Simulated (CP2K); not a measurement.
# SrCl$_{2}$: 6 runs along one coordinate

System: SrCl$_{2}$ (Fm-3m, 3 atoms in the cell).
Method: Kohn-Sham DFT of a periodic cell, PBEsol, GTH-PBE with UZH-TZVP basis, no spin polarisation (CP2K 2026.2).

The 6 runs differ only in the geometry, by an even scaling of the cell at fixed fractional positions. The structure derives from an entry of the Crystallography Open Database.

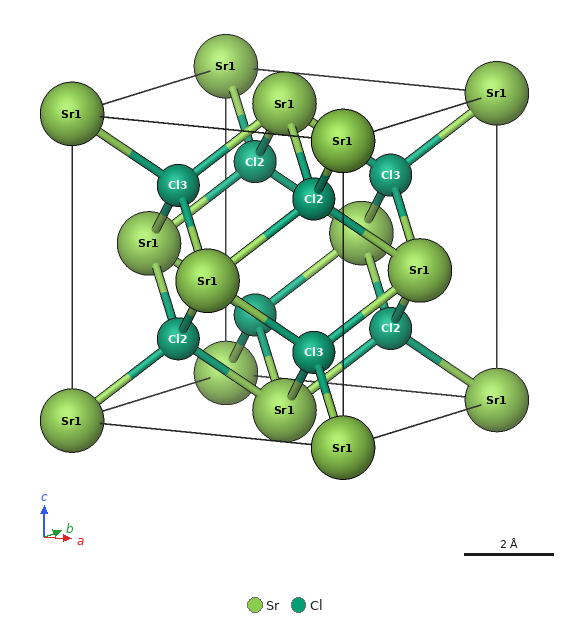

Figure 1. The structure of run 4 (ball-and-stick view of the cell 4 times as large as that of the calculation, set on its symmetry axes, seen at an oblique angle; atoms are numbered from 1 in the order of the input).

**Input of run 4**
```
&GLOBAL
  PROJECT srcl2_eos
  RUN_TYPE ENERGY_FORCE
  PRINT_LEVEL LOW
&END GLOBAL
&FORCE_EVAL
  METHOD QS
  STRESS_TENSOR ANALYTICAL
  &DFT
    BASIS_SET_FILE_NAME BASIS_MOLOPT_UZH
    POTENTIAL_FILE_NAME POTENTIAL_UZH
    WFN_RESTART_FILE_NAME previous-RESTART.kp
    &MGRID
      CUTOFF 600
      REL_CUTOFF 60
      NGRIDS 4
    &END MGRID
    &QS
      METHOD GPW
      EPS_DEFAULT 1.0E-10
    &END QS
    &KPOINTS
      SCHEME MONKHORST-PACK 7 7 7
      GAMMA_CENTERED T
      SYMMETRY T
      SYMMETRY_BACKEND SPGLIB
    &END KPOINTS
    &SCF
      SCF_GUESS RESTART
      EPS_SCF 1.0E-6
      MAX_SCF 100
      ADDED_MOS 12
      CHOLESKY OFF
      EPS_EIGVAL 1.0E-7
      &DIAGONALIZATION ON
        ALGORITHM STANDARD
      &END DIAGONALIZATION
      &MIXING ON
        METHOD BROYDEN_MIXING
        ALPHA 0.4
        BETA 1.5
        NBUFFER 8
      &END MIXING
      &SMEAR ON
        METHOD FERMI_DIRAC
        ELECTRONIC_TEMPERATURE [K] 580.226
      &END SMEAR
    &END SCF
    &XC
      &XC_FUNCTIONAL
        &GGA_X_PBE_SOL
        &END GGA_X_PBE_SOL
        &GGA_C_PBE_SOL
        &END GGA_C_PBE_SOL
      &END XC_FUNCTIONAL
    &END XC
    &PRINT
      &KPOINTS ON
      &END KPOINTS
      &MULLIKEN ON
      &END MULLIKEN
      &MO ON
        ENERGIES T
        OCCUPATION_NUMBERS T
        &EACH
          QS_SCF 0
        &END EACH
        ADD_LAST NUMERIC
      &END MO
    &END PRINT
  &END DFT
  &SUBSYS
    &CELL
      ABC 4.9659435071 4.9659435071 4.9659435072
      ALPHA_BETA_GAMMA 60.0000000001 59.9999999999 59.9999999995
      PERIODIC XYZ
    &END CELL
    &COORD
      SCALED
      Sr  0.0000000000 0.0000000000 0.0000000000
      Cl  0.7500000000 0.7500000000 0.7500000000
      Cl  0.2500000000 0.2500000000 0.2500000000
    &END COORD
    &KIND Sr
      BASIS_SET TZVP-MOLOPT-PBE-GTH-q10
      POTENTIAL GTH-PBE-q10
    &END KIND
    &KIND Cl
      BASIS_SET TZVP-MOLOPT-PBE-GTH-q7
      POTENTIAL GTH-PBE-q7
    &END KIND
    &PRINT
      &ATOMIC_COORDINATES ON
      &END ATOMIC_COORDINATES
      &CELL ON
      &END CELL
    &END PRINT
  &END SUBSYS
  &PRINT
    &FORCES ON
    &END FORCES
    &STRESS_TENSOR ON
    &END STRESS_TENSOR
  &END PRINT
&END FORCE_EVAL
```

Command:
```bash
OMP_NUM_THREADS=1 cp2k.psmp -i srcl2_eos.inp -o srcl2_eos.out
```

Lattice vectors (Å) and fractional positions of run 4:
```
   4.965944    0.000000    0.000000
   2.482972    4.300633    0.000000
   2.482972    1.433544    4.054676
Sr  0.000000  0.000000  0.000000
Cl  0.750000  0.750000  0.750000
Cl  0.250000  0.250000  0.250000
```

Run 3 has the same physical settings and fractional positions; its lattice vectors (Å) are:
```
   4.900162    0.000000    0.000000
   2.450081    4.243664    0.000000
   2.450081    1.414555    4.000965
```

**Results, with one run withheld**

```csv
run,volume per atom (Å³),"free energy per atom, from the lowest run given (meV)",pressure (GPa),gap on the mesh (eV)
1,26.601,7.14,2.24,5.33
2,27.167,0.93,1.29,5.25
3,27.733,?,?,?
4,28.865,0.00,−0.99,5.02
5,29.431,4.59,−1.60,4.95
6,29.997,11.21,−2.14,4.88
```

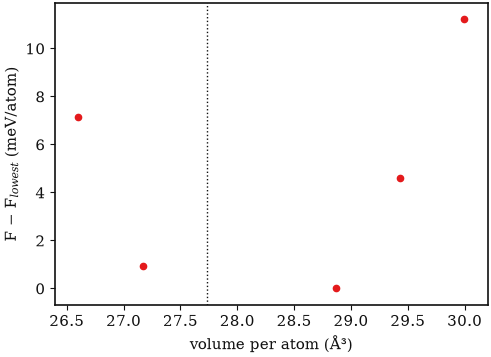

Figure 2. Free energy per atom of the runs given; the dotted line marks run 3.

Fit the runs given and predict run 3.

A cubic polynomial in V^(−2/3) (the Birch–Murnaghan form), fitted to the 5 runs given, misses them by under 0.01 meV per atom. With x = V^(−2/3) − 0.10753 Å⁻², it reads F = −2.1899 − 960.46 x + 6.2207e+05 x² + 1.4952e+06 x³ (meV per atom). At run 3 it gives −2.11 meV per atom, and the run itself gives −2.11. The slope of the fit gives a pressure −dF/dV of 0.45 GPa there, and the run prints 0.45 GPa. The fit has its minimum at 28.058 Å³ per atom, where V d²F/dV² gives 37.2 GPa: the bulk modulus at this level, since symmetry fixes the shape and the positions. The gap on the mesh goes, without turning, from 5.33 eV in run 1 to 4.88 eV in run 6; run 3 has 5.17 eV. These are gaps of this functional on this mesh, which can miss the band edges; they aren't the measured gap.

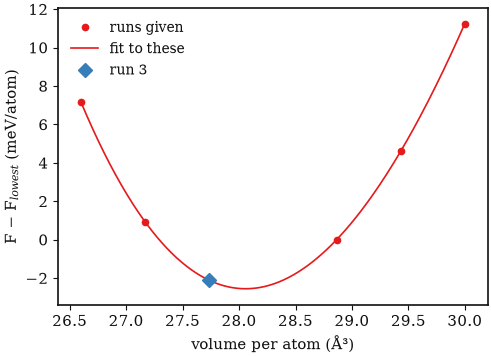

Figure 3. The fit and the withheld run.

**Some lines of the output (run 3)**
```
[...]
 MO| Band gap:            0.289649 a.u.          7.881750 eV
 MO| Band gap:            0.268648 a.u.          7.310293 eV
 MO| Band gap:            0.240932 a.u.          6.556105 eV
 MO| Band gap:            0.217829 a.u.          5.927433 eV
 MO| Band gap:            0.219633 a.u.          5.976509 eV
 MO| Band gap:            0.244202 a.u.          6.645068 eV
 MO| Band gap:            0.270308 a.u.          7.355447 eV
 MO| Band gap:            0.256219 a.u.          6.972085 eV
 MO| Band gap:            0.246039 a.u.          6.695051 eV
 MO| Band gap:            0.233630 a.u.          6.357401 eV
 MO| Band gap:            0.244194 a.u.          6.644851 eV
 MO| Band gap:            0.254393 a.u.          6.922391 eV
 MO| Band gap:            0.246496 a.u.          6.707490 eV
 MO| Band gap:            0.268464 a.u.          7.305275 eV
```

Run times: 6 timed runs behind this (PBEsol single point; inputs of 3 atoms) took 15 to 19 s of wall time each (median 17 s), on one thread of Arm Neoverse V2. The hosts were shared with other jobs, which can slow a run.
